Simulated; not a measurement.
# Monte Carlo simulation of the spins in CrN

CrN, trigonal, space group R3̄m (No. 166); a = 3.009 Å and c = 6.840 Å. Classical Heisenberg spins (432 of them), simulated by Monte Carlo with exchange couplings computed with PBEsol with a Hubbard term (U − J = 3.5 eV on Cr, a chosen value on which the result depends).

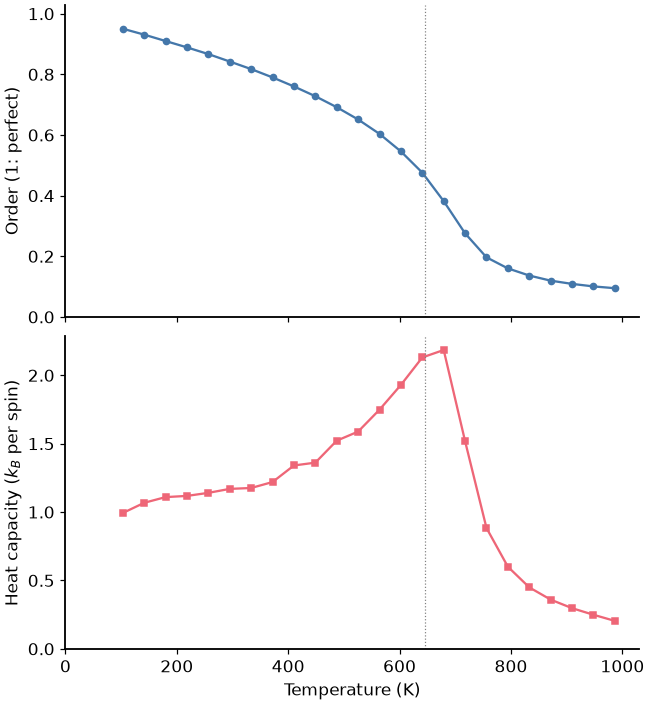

The heat capacity peaks near 646 K, where the antiferromagnetic order breaks down. Mean-field theory with the same couplings puts the transition at 851 K, about 30 % higher, because it leaves out the fluctuations of neighbouring spins. Couplings and temperature belong to the order that was computed; the real material may order differently. Above the peak a little order remains because the simulated piece of crystal is finite, and the scatter of the points is statistical. Towards low temperature the heat capacity tends to one k_B per spin, not to zero: the spins are classical vectors.

Whether CrN takes this structure at room conditions isn't tested here.

Run time: 6.4 min on 4 threads of Arm Neoverse V1, shared host (SCF, exchange couplings and bands, from a saved state, PBEsol+U, spin-polarised, CrN, 4 atoms, k-mesh 10×10×10, cutoff 420 eV). The earlier runs whose files it reads are not counted.
